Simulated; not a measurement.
# GaP: 5 runs along one coordinate

System: GaP (I-4m2, 4 atoms in the cell).
Method: DFT LDA, scalar-relativistic, plane waves, PAW, PAW set soft_1, no spin polarisation.

The 5 runs differ only in the geometry, by a strain of the cell at fixed fractional positions. Against run 3, the strain is εxx = −0.52 η, εyy = η and εzz = −0.52 η. The structure derives from an entry of the Crystallography Open Database.

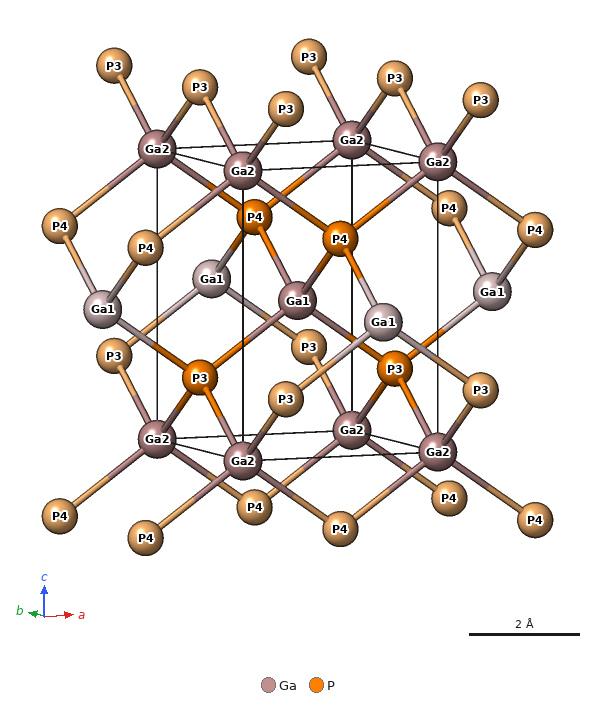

Figure 1. The structure of run 3 (ball-and-stick view of the cell of the calculation, seen at an oblique angle; neighbours outside the cell are drawn fainter; atoms are numbered from 1 in the order of the input).

## Input of run 3
```yaml
crystal:
  lattice:
    - [0.0, -2.7585156557, -2.664300741]
    - [0.0, 2.7585156557, -2.664300741]
    - [5.328601482, 0.0, 0.0]
  atoms:
    - { symbol: Ga, position: [0.5, 0.5, 0.5] }
    - { symbol: Ga, position: [0.0, 0.0, 0.0] }
    - { symbol: P, position: [1.0, 0.5, 0.25] }
    - { symbol: P, position: [0.5, 0.0, 0.75] }
basis:
  ecutwfc: 420
kpoints:
  mp_grid: { grid: [8, 8, 6] }
hamiltonian:
  xc: lda
  pseudopotentials: { kind: paw, paw: { folder: soft_1 } }
scf:
  occupations: { method: gaussian, width: 0.05 }
output:
  forces: true
  stress: true
  eigenvalues: true
```

Command:
```bash
dft run input.yaml --threads 1 --pin off --max-ram 2048MiB --backend cpu --events-out ev --progress --plain --runs-dir out
```

Lattice vectors (Å) and fractional positions of run 3:
```
   0.000000   -2.758516   -2.664301
   0.000000    2.758516   -2.664301
   5.328601    0.000000    0.000000
Ga  0.500000  0.500000  0.500000
Ga  0.000000  0.000000  0.000000
P   1.000000  0.500000  0.250000
P   0.500000 -0.000000  0.750000
```

Run 4 differs from it as follows:
```diff
-    - [0.0, -2.7585156557, -2.664300741]
-    - [0.0, 2.7585156557, -2.664300741]
-    - [5.328601482, 0.0, 0.0]
+    - [0.0, -2.8215951694, -2.6327609842]
+    - [0.0, 2.8215951694, -2.6327609842]
+    - [5.2655219683, 0.0, 0.0]
```

## Results, with one run withheld

| run | strain parameter η (%) | free energy per atom, from the lowest run given (meV) | pressure (GPa) | gap on the mesh (eV) |
| --- | --- | --- | --- | --- |
| 1 | −9.1176 | 27.94 | 0.05 | 0.44 |
| 2 | −6.8406 | 10.78 | 0.03 | 0.76 |
| 3 | 0.0000 | 0.00 | 0.01 | 1.21 |
| 4 | 2.2867 | ? | ? | ? |
| 5 | 4.5637 | 34.26 | 0.12 | 0.87 |

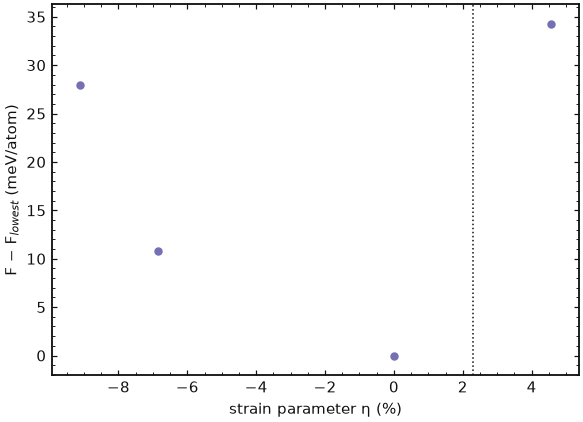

Figure 2. Free energy per atom of the runs given; the dotted line marks run 4.

What should run 4 give?

A quadratic polynomial in the coordinate, fitted to the 4 runs given, misses them by at most 1.01 meV per atom. With x = η + 2.8486, it reads F = −4.1904 − 0.46971 x + 0.75864 x² (meV per atom). At run 4 it gives 13.40 meV per atom, and the run itself gives 12.56. The fit has its minimum at η = −2.5390 %. So low a polynomial doesn't follow these energies more closely. The gap on the mesh lies between 0.44 eV (run 1) and 1.21 eV (run 3); run 4 has 1.04 eV. These are gaps of this functional on this mesh, which can miss the band edges; they aren't the measured gap.

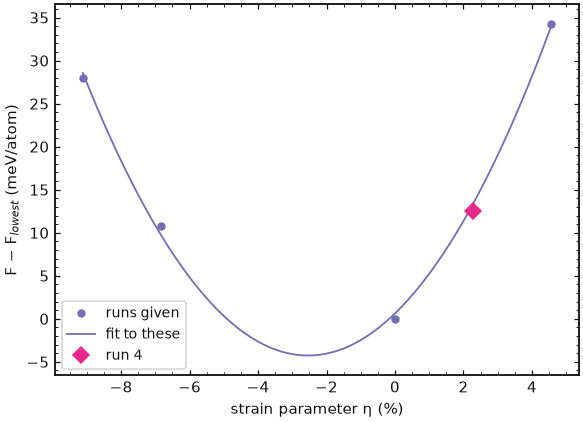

Figure 3. The fit and the withheld run.

## Output, shortened to warnings, some set-up lines, iterations and results (run 4)
```
Warning: [file] the record states the generating functional pbe (its physics header spells it `PBE`), which answers neither for hamiltonian.xc's functional nor for the lda family's — results may be inconsistent (PPs are generated against a specific XC)
Warning: [file] the record states the generating functional pbe (its physics header spells it `PBE`), which answers neither for hamiltonian.xc's functional nor for the lda family's — results may be inconsistent (PPs are generated against a specific XC)
Basis set: ecut = 420 eV, 1541 PW (Γ)
Symmetry: 8 space group operations
k-points: 84 of 384 (time reversal used)
Initial density: superposition of atomic densities (chi_scale 0.1, normalization cell, long waves kept (reshape's long-wave potential 0.00 eV rms))
[...]
SCF iter   1: F=—  HF=-8867.872743 eV  |F-HF|=—  |Δ(HF+E_count)|=         —  Δρ=4.49e-2  dr2=1.34e0  ethr=3.10e-3  ⟨swp⟩=7.1  Hψ=9923  notcnv=0
SCF iter   2: F=—  HF=-8867.583294 eV  |F-HF|=—  |Δ(HF+E_count)|=   2.89e-1  Δρ=2.55e-2  dr2=3.92e-1  ethr=3.10e-3  ⟨swp⟩=2.0  Hψ=2857  notcnv=0
SCF iter   3: F=—  HF=-8867.496320 eV  |F-HF|=—  |Δ(HF+E_count)|=   8.70e-2  Δρ=4.85e-3  dr2=1.86e-2  ethr=1.09e-3  ⟨swp⟩=3.1  Hψ=3707  notcnv=0
SCF iter   4: F=—  HF=-8867.478550 eV  |F-HF|=—  |Δ(HF+E_count)|=   1.78e-2  Δρ=2.04e-3  dr2=4.30e-3  ethr=5.18e-5  ⟨swp⟩=2.1  Hψ=3702  notcnv=0
SCF iter   5: F=—  HF=-8867.477450 eV  |F-HF|=—  |Δ(HF+E_count)|=   1.10e-3  Δρ=8.24e-4  dr2=5.17e-4  ethr=1.20e-5  ⟨swp⟩=2.0  Hψ=3556  notcnv=0
SCF iter   6: F=—  HF=-8867.477644 eV  |F-HF|=—  |Δ(HF+E_count)|=   1.94e-4  Δρ=9.37e-5  dr2=7.10e-6  ethr=1.44e-6  ⟨swp⟩=2.7  Hψ=3452  notcnv=0
SCF iter   7: F=—  HF=-8867.477647 eV  |F-HF|=—  |Δ(HF+E_count)|=   3.33e-6  Δρ=2.09e-5  dr2=1.47e-7  ethr=1.97e-8  ⟨swp⟩=3.0  Hψ=3397  notcnv=0
SCF iter   8: F=-8867.477648 eV  HF=-8867.477648 eV  |F-HF|=2.61e-9  |Δ(HF+E_count)|=   3.54e-7  Δρ=2.96e-6  dr2=5.89e-9  ethr=2.78e-10  ⟨swp⟩=6.9  Hψ=9113  notcnv=0
SCF 1 converged in 8 iterations: F = -8867.477648 eV  dr2 = 5.89e-9
SCF converged after 8 iterations
Free energy (F): -8867.477648 eV
Harris-Foulkes:  -8867.477648 eV  (|F-HF|=2.61e-9)
Internal energy: -8867.477648 eV  (E = F + TS)
E sigma→0 (E₀):  -8867.477648 eV
Fermi energy:    7.937395 eV
--- Per-component energies (eV) ---
  E_band       = -116.488190
  E_kinetic    = 364.206687
  E_local      = -3312.733594  (includes V_loc(G=0)·N_el)
  E_nonlocal   = -114.573694
  E_hartree    = 2010.727897
  E_xc         = -271.866132
  E_vxc        = -237.137668  (∫ρ·V_xc dr)
  E_paw        = -4890.160410  (= ΣΔE_a)
  E_vpaw       = -837.703528  (= ΣTr[D̂ρ^β])
  E_aug_tail   = -0.000424  (compensation charges beyond the density's cutoff)
  E_ewald      = -2656.769644
  E_core_change = 3.691666  (= ΣΔE_core)
  E_smearing   = -0.000000  (= −TS)
  E_closure    = -0.000000  (closes the sum)
  Σ components = -8867.477648   (vs F -8867.477648, Δ=0.00e0)
--- Forces (eV/Å), atoms counted from 1 ---
  atom   1  Ga     0.00000000    -0.00000000    -0.00000000
  atom   2  Ga     0.00000000    -0.00000000    -0.00000000
  atom   3  P     -0.00000000    -0.00000000     0.00000000
  atom   4  P     -0.00000000    -0.00000000     0.00000000
  max |Σ_I F_I| component: 1.57e-16 eV/Å
--- Stress (GPa, compression-positive) ---
        2.069328       0.000000      -0.000000
        0.000000      -4.025854      -0.000000
       -0.000000      -0.000000       2.098161
  P = ⅓ Tr σ = 0.0472 GPa (0.472 kbar)
```

Warnings of the run: the PAW datasets were made with another functional.

Cost: 5 timed runs behind this (LDA single point; inputs of 4 atoms) took 25 to 28 s of wall time each (median 26 s), on one thread of Arm Neoverse N1. The hosts were shared, and the program was a development build.
